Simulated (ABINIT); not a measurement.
**Beyond one shot: Cs2Se (R-3m)**

Aim: iterate the self-energy on Cs2Se (R-3m) and follow the gap from cycle to cycle.

Calculated with ABINIT 10.8.3; LDA and many-body steps on it, plane waves.

## 1. Starting point

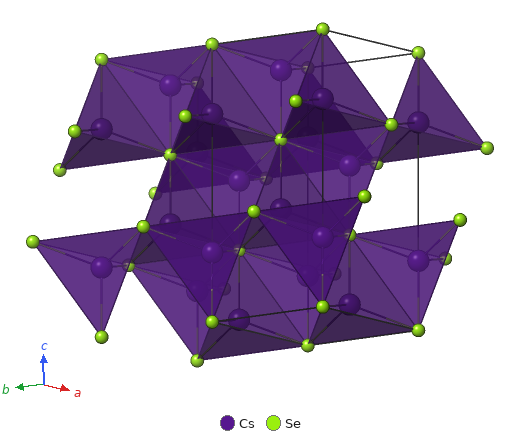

The starting structure, seen from a free direction (caesium purple, selenium green). 1×2×1 cells are drawn. This picture shows the conventional cell, with its axes. Some periodic images of atoms are drawn too.

As a file:

```cif
data_structure
_symmetry_space_group_name_H-M 'R-3m:H'
_symmetry_Int_Tables_number 166
_cell_length_a 5.9779
_cell_length_b 5.9779
_cell_length_c 14.6142
_cell_angle_alpha 90.000
_cell_angle_beta 90.000
_cell_angle_gamma 120.000
_cell_volume 452.27
loop_
_atom_site_label
_atom_site_type_symbol
_atom_site_symmetry_multiplicity
_atom_site_Wyckoff_symbol
_atom_site_fract_x
_atom_site_fract_y
_atom_site_fract_z
_atom_site_occupancy
Cs1 Cs 6 c 0.33333 0.66667 0.41612 1
Se1 Se 3 a 0.00000 0.00000 0.00000 1
```

The cell and positions are those that the Materials Project relaxed with its own functionals (PBE, PBE+U or r2SCAN), kept fixed. Spin-orbit coupling is left out unless a step names it.

## 2. Empty states on the mesh, 2×2×2 mesh, 132 bands

This step: ABINIT 10.8.3; DFT, LDA, plane waves, norm-conserving pseudopotentials.

The sums over transitions need many empty states on a uniform mesh; this step solves for them.

run.abi

```
acell 3*1.0 Angstrom
rprim 
  2.988946389123 1.725669002376 4.871401696692
  -2.988946389123 1.725669002376 4.871401696692
  -0.000000000000 -3.451338004685 4.871401696716
ntypat 2
znucl 55 34
natom 3
typat 1 1 2
xred 
  0.749449880000 0.749449880000 0.749449880000
  0.250550120000 0.250550120000 0.250550120000
  0.000000000000 0.000000000000 0.000000000000
pp_dirpath "pseudos"
pseudos "Cs.upf, Se.upf"
ecut 48
ngkpt 2 2 2
nshiftk 1
shiftk 0 0 0
kptopt 1
chksymbreak 0
iscf -2
irdden 1
istwfk *1
nband 132
nbdbuf 12
tolwfr 1e-09
nstep 60
prtvol 0
indata_prefix "in"
outdata_prefix "out"
tmpdata_prefix "tmp"
```

On the command line:

```sh
$ OMP_NUM_THREADS=1 mpirun -n 4 abinit run.abi > log
```

Numbers of over 12 decimals in the logs are rounded to 6 here.

Output:

```text
.Version 10.8.3 of ABINIT. v10.8.2 released Aug 2026.

 Symmetries : space group R-3 m (#166); Bravais hR (rhombohedral)
[... echo of the input left out ...]
== DATASET  1 ==================================================================
-   mpi_nproc: 4, omp_nthreads: 1 (-1 if OMP is not activated)

--- !DatasetInfo
iteration_state: {dtset: 1, }
dimensions: {natom: 3, nkpt: 4, mband: 132, nsppol: 1, nspinor: 1, nspden: 1, mpw: 16307, }
cutoff_energies: {ecut:  48.0, pawecutdg:  -1.0, }
[...]
1.36385    1.36464    1.40249    1.40279    1.40391    1.40391    1.41855    1.41967
   1.41967    1.43138    1.43138    1.46251    1.46251    1.46288    1.46421    1.46421
   1.46814    1.49625    1.49646    1.49697
 prteigrs : prtvol=0 or 1, do not print more k-points.

== END DATASET(S) ==============================================================
================================================================================

 -outvars: echo values of variables after computation  --------
            nband         132
             nkpt           4
          spgroup         166
 [... the other variables as echoed above ...]

 Calculation completed.
```

Run time: 94 s. Hardware: 4 MPI ranks of Arm Neoverse V1, shared host; peak memory 0.55 GiB; 6.2 min of CPU time.

Numbers from this step:

```
gap                                                           : 1.537 eV
k of the valence top                                          : 0.5, 0.5, 0
k of the conduction bottom                                    : 0, 0, 0
least direct gap                                              : 2.082 eV
k points computed                                             : 4
lowest point of the top converged band, above the valence top : 36.11 eV
```

On this mesh the gap is 1.537 eV.

The density comes from a self-consistent run that is not shown.

## 3. Screening, 2×2×2 mesh, 120 bands, screening to 106.1 eV

The RPA dielectric matrix is built and inverted for each q.

This step: RPA screening on LDA, plane waves, norm-conserving pseudopotentials.

Edit run.abi of step 2 so:

```diff
@@ -21,10 +21,11 @@
 chksymbreak 0
-iscf -2
-irdden 1
 istwfk *1
-nband 132
-nbdbuf 12
-tolwfr 1e-09
-nstep 60
-prtvol 0
+occopt 1
+irdwfk 1
+optdriver 3
+nband 120
+ecuteps 3.9
+inclvkb 2
+awtr 1
+symchi 1
 indata_prefix "in"
```

Output:

```text
.Version 10.8.3 of ABINIT. v10.8.2 released Aug 2026.

 Symmetries : space group R-3 m (#166); Bravais hR (rhombohedral)
[... echo of the input left out ...]
== DATASET  1 ==================================================================
-   mpi_nproc: 4, omp_nthreads: 1 (-1 if OMP is not activated)

--- !DatasetInfo
iteration_state: {dtset: 1, }
dimensions: {natom: 3, nkpt: 4, mband: 120, nsppol: 1, nspinor: 1, nspden: 1, mpw: 16307, }
cutoff_energies: {ecut:  48.0, pawecutdg:  -1.0, }
electrons: {nelect:   4.20000000E+01, charge:   0.00000000E+00, occopt:   1.00000000E+00, tsmear:   1.00000000E-02, }

 SCREENING: Calculation of the susceptibility and dielectric matrices

 Based on a program developped by R.W. Godby, V. Olevano, G. Onida, and L. Reining.
 Incorporated in ABINIT by V. Olevano, G.-M. Rignanese, and M. Torrent.
.Using double precision arithmetic ; gwpc =  8

[... cell and pseudopotentials left out ...]
--------------------------------------------------------------------------------

 ==== K-mesh for the wavefunctions ====
 Number of points in the irreducible wedge :     4
[... list of points left out ...]
 Together with 12 symmetry operations and time-reversal symmetry
 yields     8 points in the full Brillouin Zone.

 ==== Q-mesh for the screening function ====
 Number of points in the irreducible wedge :     4
[... list of points left out ...]
 Together with 12 symmetry operations and time-reversal symmetry
 yields     8 points in the full Brillouin Zone.

 setmesh: FFT mesh size selected  =    45x   45x   45
          total number of points  =        91125

 vcoul_init : cutoff-mode = AUXILIARY_FUNCTION
 q-points for optical limit:   1
     1)      0.000010    0.000020    0.000030

- screening: taking advantage of time-reversal symmetry
- Maximum band index for partially occupied states nbvw = 21
- Remaining bands to be divided among processors   nbcw = 99
- Number of bands treated by each node ~24

 Number of electrons calculated from density =   42.0000; Expected =   42.0000
 average of density, n =  0.041283
 r_s =    1.7949
 omega_plasma =   19.5993 [eV]

 calculating chi0 at frequencies [eV] :
  1    0.000000E+00    0.000000E+00
  2    0.000000E+00    1.959934E+01

--------------------------------------------------------------------------------
  q-point number  1        q = ( 0.000000, 0.000000, 0.000000) [r.l.u.]
--------------------------------------------------------------------------------
[... chi0 elements left out ...]
 For q-point:  0.000010 0.000020 0.000030
  dielectric constant =   4.0803
  dielectric constant without local fields =   5.0962

  Average fulfillment of the sum rule on Im[epsilon] for q-point    1 :     46.18  [%]
[... wings left out ...]
  q-point number  2        q = ( 0.500000, 0.000000, 0.000000) [r.l.u.]
--------------------------------------------------------------------------------
[... chi0 elements left out ...]
  Average fulfillment of the sum rule on Im[epsilon] for q-point    2 :     51.23  [%]

 [... 2 further q-points ...]
```

The job ended after 41 s (4 MPI ranks; peak memory 2 GiB; 2.8 min of CPU time).

This step gave:

| Item | Value |
| --- | --- |
| ε∞ with local fields, on this mesh, along the program's q direction | 4.080 |
| the same without local fields | 5.096 |
| plasma frequency | 19.60 eV |
| plane waves in the screening matrix | 339 |

Local fields lower ε∞ by 20 %. On a Γ-centred mesh this coarse the value itself is usually too large, while a short band sum pulls it down.

## 4. G0W0

The self-energy is evaluated for the states that the input lists, and the levels follow from it, in one-shot runs by the linearised quasiparticle equation.

This step: G0W0 on LDA, plane waves, norm-conserving pseudopotentials.

Edit run.abi of step 3 so:

```diff
@@ -24,8 +24,17 @@
 irdwfk 1
-optdriver 3
+optdriver 4
 nband 120
+gwcalctyp 0
+ecutsigx 48
+symsigma 1
+nkptgw 2
+kptgw 
+  0.5000000000 0.5000000000 0.0000000000
+  0.0000000000 0.0000000000 0.0000000000
+bdgw 
+  20 23
+  19 24
 ecuteps 3.9
-inclvkb 2
-awtr 1
-symchi 1
+irdscr 1
+ppmodel 1
 indata_prefix "in"
```

Output:

```text
.Version 10.8.3 of ABINIT. v10.8.2 released Aug 2026.

 Symmetries : space group R-3 m (#166); Bravais hR (rhombohedral)
[... echo of the input left out ...]
== DATASET  1 ==================================================================
-   mpi_nproc: 4, omp_nthreads: 1 (-1 if OMP is not activated)

--- !DatasetInfo
iteration_state: {dtset: 1, }
dimensions: {natom: 3, nkpt: 4, mband: 120, nsppol: 1, nspinor: 1, nspden: 1, mpw: 16307, }
cutoff_energies: {ecut:  48.0, pawecutdg:  -1.0, }
electrons: {nelect:   4.20000000E+01, charge:   0.00000000E+00, occopt:   1.00000000E+00, tsmear:   1.00000000E-02, }

 SIGMA: Calculation of the GW corrections

 Based on a program developped by R.W. Godby, V. Olevano, G. Onida, and L. Reining.
 Incorporated in ABINIT by V. Olevano, G.-M. Rignanese, and M. Torrent.
.Using double precision arithmetic ; gwpc =  8

[... cell and pseudopotentials left out ...]
--------------------------------------------------------------------------------

 ==== K-mesh for the wavefunctions ====
 Number of points in the irreducible wedge :     4
[... list of points left out ...]
 Together with 12 symmetry operations and time-reversal symmetry
 yields     8 points in the full Brillouin Zone.

 ==== Q-mesh for screening function ====
 Number of points in the irreducible wedge :     4
[... list of points left out ...]
 Together with 12 symmetry operations and time-reversal symmetry
 yields     8 points in the full Brillouin Zone.

 vcoul_init : cutoff-mode = AUXILIARY_FUNCTION
 q-points for optical limit:   1
     1)      0.000010    0.000020    0.000030
 setmesh: FFT mesh size selected  =    72x   72x   72
          total number of points  =       373248

 Number of electrons calculated from density =   42.0000; Expected =   42.0000
 average of density, n =  0.041283
 r_s =    1.7949
 omega_plasma =   19.5993 [eV]

 === KS Band Gaps ===
  >>>> For spin  1
   Minimum direct gap =   2.0825 [eV], located at k-point      :   0.0000  0.0000  0.0000
   Fundamental gap    =   1.5373 [eV], Top of valence bands at :   0.5000  0.5000  0.0000
                                       Bottom of conduction at :   0.0000  0.0000  0.0000
 SIGMA fundamental parameters:
 PLASMON POLE MODEL  1
 number of plane-waves for SigmaX                16307
 number of plane-waves for SigmaC and W            339
 number of plane-waves for wavefunctions         16307
 number of bands                                   120
 number of independent spin polarizations            1
 number of spinorial components                      1
 number of k-points in IBZ                           4
 number of q-points in IBZ                           4
 number of symmetry operations                      12
 number of k-points in BZ                            8
 number of q-points in BZ                            8
 number of frequencies for dSigma/dE                 9
 frequency step for dSigma/dE [eV]                0.25
 number of omega for Sigma on real axis              0
 max omega for Sigma on real axis  [eV]           0.00
 zcut for avoiding poles [eV]                     0.10

 EPSILON^-1 parameters (SCR file):
 dimension of the eps^-1 matrix on file            339
 dimension of the eps^-1 matrix used               339
 number of plane-waves for wavefunctions         16307
 number of bands                                   120
 number of q-points in IBZ                           4
 number of frequencies                               2
 number of real frequencies                          1
 number of imag frequencies                          1

 matrix elements of self-energy operator (all in [eV])

 Perturbative Calculation

--- !SelfEnergy_ee
iteration_state: {dtset: 1, }
kpoint     : [   0.500,    0.500,    0.000, ]
spin       : 1
KS_gap     :    2.480
QP_gap     :    3.370
Delta_QP_KS:    0.890
data: !SigmaeeData |
     Band     E0 <VxcDFT>   SigX SigC(E0)      Z dSigC/dE  Sig(E)    E-E0       E
       20   2.045 -12.857 -15.000   1.938   0.787  -0.270 -13.018  -0.161   1.884
       21   2.046 -12.855 -15.000   1.938   0.787  -0.270 -13.018  -0.163   1.883
       22   4.526  -6.098  -2.465  -2.770   0.842  -0.187  -5.371   0.727   5.253
       23   5.724  -7.788  -3.339  -3.057   0.832  -0.202  -6.630   1.158   6.882

--- !SelfEnergy_ee
iteration_state: {dtset: 1, }
kpoint     : [   0.000,    0.000,    0.000, ]
spin       : 1
KS_gap     :    2.082
QP_gap     :    3.115
Delta_QP_KS:    1.033
data: !SigmaeeData |
     Band     E0 <VxcDFT>   SigX SigC(E0)      Z dSigC/dE  Sig(E)    E-E0       E
       19   1.498 -11.765 -13.926   1.843   0.787  -0.270 -12.015  -0.250   1.249
       20   1.498 -11.765 -13.926   1.843   0.787  -0.270 -12.015  -0.250   1.249
       21   1.501 -11.764 -13.924   1.844   0.788  -0.269 -12.013  -0.249   1.252
       22   3.583  -6.391  -2.677  -2.784   0.843  -0.186  -5.607   0.784   4.367
       23   5.322  -7.750  -3.411  -2.976   0.832  -0.202  -6.616   1.134   6.455
       24   5.322  -7.750  -3.411  -2.976   0.832  -0.202  -6.616   1.134   6.455

== END DATASET(S) ==============================================================
================================================================================

 -outvars: echo values of variables after computation  --------
           etotal      0.0000000000E+00
            nband         120
             nkpt           4
          spgroup         166
 [... the other variables as echoed above ...]

 Calculation completed.
```

It took 14 s on 4 MPI ranks; peak memory 1.6 GiB.

This step gave:

* G0W0 gap on the points computed: 2.483 eV
* starting gap on the mesh: 1.537 eV
* k of the valence top: 0.5, 0.5, 0
* k of the conduction bottom: 0, 0, 0
* Z at the valence top: 0.787
* Z at the conduction bottom: 0.843
* least direct G0W0 gap on the computed points: 3.115 eV

The gap on the mesh goes from 1.54 eV to 2.48 eV, a correction of +0.95 eV.

## 5. evGW0, cycle 1

This step: evGW0 on LDA, plane waves, norm-conserving pseudopotentials.

Edit run.abi of step 4 so:

```diff
@@ -26,12 +26,16 @@
 nband 120
-gwcalctyp 0
+gwcalctyp 10
 ecutsigx 48
 symsigma 1
-nkptgw 2
+nkptgw 4
 kptgw 
+  0.0000000000 0.0000000000 0.0000000000
+  0.5000000000 0.0000000000 0.0000000000
   0.5000000000 0.5000000000 0.0000000000
-  0.0000000000 0.0000000000 0.0000000000
+  0.5000000000 0.5000000000 0.5000000000
 bdgw 
-  20 23
-  19 24
+  12 27
+  12 27
+  12 27
+  12 27
 ecuteps 3.9
```

Output:

```text
.Version 10.8.3 of ABINIT. v10.8.2 released Aug 2026.

 Symmetries : space group R-3 m (#166); Bravais hR (rhombohedral)
[... echo of the input left out ...]
== DATASET  1 ==================================================================
-   mpi_nproc: 4, omp_nthreads: 1 (-1 if OMP is not activated)

--- !DatasetInfo
iteration_state: {dtset: 1, }
dimensions: {natom: 3, nkpt: 4, mband: 120, nsppol: 1, nspinor: 1, nspden: 1, mpw: 16307, }
cutoff_energies: {ecut:  48.0, pawecutdg:  -1.0, }
electrons: {nelect:   4.20000000E+01, charge:   0.00000000E+00, occopt:   1.00000000E+00, tsmear:   1.00000000E-02, }

 SIGMA: Calculation of the GW corrections

 Based on a program developped by R.W. Godby, V. Olevano, G. Onida, and L. Reining.
 Incorporated in ABINIT by V. Olevano, G.-M. Rignanese, and M. Torrent.
.Using double precision arithmetic ; gwpc =  8

[... cell and pseudopotentials left out ...]
--------------------------------------------------------------------------------

 ==== K-mesh for the wavefunctions ====
 Number of points in the irreducible wedge :     4
[... list of points left out ...]
 Together with 12 symmetry operations and time-reversal symmetry
 yields     8 points in the full Brillouin Zone.

 ==== Q-mesh for screening function ====
 Number of points in the irreducible wedge :     4
[... list of points left out ...]
 Together with 12 symmetry operations and time-reversal symmetry
 yields     8 points in the full Brillouin Zone.

 vcoul_init : cutoff-mode = AUXILIARY_FUNCTION
 q-points for optical limit:   1
     1)      0.000010    0.000020    0.000030
 setmesh: FFT mesh size selected  =    72x   72x   72
          total number of points  =       373248

 Number of electrons calculated from density =   42.0000; Expected =   42.0000
[...]
--- !SelfEnergy_ee
iteration_state: {dtset: 1, }
kpoint     : [   0.500,    0.500,    0.000, ]
spin       : 1
KS_gap     :    2.480
QP_gap     :    3.370
Delta_QP_KS:    0.890
data: !SigmaeeData |
     Band     E_DFT   <VxcDFT>   E(N-1)  <Hhartree>   SigX  SigC[E(N-1)]    Z     dSigC/dE  Sig[E(N)]  DeltaE  E(N)_pert E(N)_diago
[...]
--- !SelfEnergy_ee
iteration_state: {dtset: 1, }
kpoint     : [   0.500,    0.500,    0.500, ]
spin       : 1
KS_gap     :    3.491
QP_gap     :    4.455
Delta_QP_KS:    0.964
data: !SigmaeeData |
     Band     E_DFT   <VxcDFT>   E(N-1)  <Hhartree>   SigX  SigC[E(N-1)]    Z     dSigC/dE  Sig[E(N)]  DeltaE  E(N)_pert E(N)_diago
[...]
26     7.596    -8.606     7.596    16.201    -3.843    -3.184     0.824    -0.213    -7.305     1.301     8.896     9.174
       27     7.596    -8.606     7.596    16.201    -3.843    -3.184     0.824    -0.213    -7.305     1.301     8.896     9.174

 New Fermi energy :        1.167468E-01 Ha ,    3.176842E+00 eV

 === QP Band Gaps ===
  >>>> For spin  1
   Minimum direct gap =   3.3280 [eV], located at k-point      :   0.0000  0.0000  0.0000
   Fundamental gap    =   2.6718 [eV], Top of valence bands at :   0.5000  0.5000  0.0000
                                       Bottom of conduction at :   0.0000  0.0000  0.0000

 writing QP data on file : out_QPS

 Convergence of QP corrections
 >>>>> For spin  1 <<<<<
.  kptgw no:  1; Maximum DeltaE = (  -1.148   0.017) for band index: 16
.  kptgw no:  2; Maximum DeltaE = (  -1.168   0.009) for band index: 15
.  kptgw no:  3; Maximum DeltaE = (  -1.189   0.011) for band index: 14
.  kptgw no:  4; Maximum DeltaE = (  -1.165  -0.002) for band index: 16

== END DATASET(S) ==============================================================
================================================================================

 -outvars: echo values of variables after computation  --------
           etotal      0.0000000000E+00
            nband         120
             nkpt           4
          spgroup         166
 [... the other variables as echoed above ...]

 Calculation completed.
```

Wall time 74 s (4 MPI ranks); peak memory 2.9 GiB; 4.9 min of CPU time.

This step gave:

```yaml
quasiparticle_gap_on_the_mesh: 2.672 eV
gap_of_the_density_functional_on_the_mesh: 1.537 eV
k_of_the_valence_top: 0.5, 0.5, 0
k_of_the_conduction_bottom: 0, 0, 0
z_at_the_valence_top: 0.787
z_at_the_conduction_bottom: 0.843
least_direct_quasiparticle_gap_on_the_computed_points: 3.328 eV
```

Against G0W0 in ABINIT (2×2×2 mesh, 120 bands, screening to 106.1 eV, Godby-Needs plasmon pole), the gap moves by +0.189 eV. This first cycle still uses the starting levels; it takes the full correction, at all points of the mesh, and its linearised value is 2.483 eV.

## 6. evGW0, cycle 2

The corrected levels of the last cycle go back in.

Edit run.abi of step 5 so:

```diff
@@ -43,2 +43,3 @@
 ppmodel 1
+irdqps 1
 indata_prefix "in"
```

Output:

```text
.Version 10.8.3 of ABINIT. v10.8.2 released Aug 2026.

 Symmetries : space group R-3 m (#166); Bravais hR (rhombohedral)
[... echo of the input left out ...]
== DATASET  1 ==================================================================
-   mpi_nproc: 4, omp_nthreads: 1 (-1 if OMP is not activated)

--- !DatasetInfo
iteration_state: {dtset: 1, }
dimensions: {natom: 3, nkpt: 4, mband: 120, nsppol: 1, nspinor: 1, nspden: 1, mpw: 16307, }
cutoff_energies: {ecut:  48.0, pawecutdg:  -1.0, }
[...]
.  kptgw no:  2; Maximum DeltaE = (   0.031  -0.000) for band index: 15
.  kptgw no:  3; Maximum DeltaE = (   0.037  -0.000) for band index:  3
.  kptgw no:  4; Maximum DeltaE = (   0.062  -0.000) for band index:  1

== END DATASET(S) ==============================================================
================================================================================

 -outvars: echo values of variables after computation  --------
           etotal      0.0000000000E+00
            nband         120
             nkpt           4
          spgroup         166
 [... the other variables as echoed above ...]

 Calculation completed.
```

Elapsed: 74 s, on 4 MPI ranks; peak memory 3 GiB.

Numbers from this step:

| Quantity | Value |
| --- | --- |
| quasiparticle gap on the mesh | 2.605 eV |
| gap of the density functional on the mesh | 1.537 eV |
| k of the valence top | 0.5, 0.5, 0 |
| k of the conduction bottom | 0, 0, 0 |
| least direct quasiparticle gap on the computed points | 3.236 eV |

Against the cycle before, the gap moves by −0.067 eV.

[end of part 1 of 3]

[Paths, hosts, dates, memory and timing lines, banners, echoed tables and standing remarks are left out of the program output.]

[Logs are printed without paths, hosts, clocks, repeated set-up lines and the standing remarks that a program may print on its own settings, such as how far it seeks lower states.]

[Runs of the session that timed out or met a known fault of the program may be left out.]

[Hosts, paths, dates, database ids (printed as entryN), source tags and the programs' standing remarks are cut or masked in the printed files.]

[G0W0 gaps are taken among the corrected bands and points alone; a level outside them can change the order at an edge.]

[Where the unnamed code stands beside ABINIT at settings called matched, ABINIT's density can come from a denser mesh and the files from another edition; pairs whose starting gaps differed by over 0.03 eV were left out, so agreement reads better than it is.]
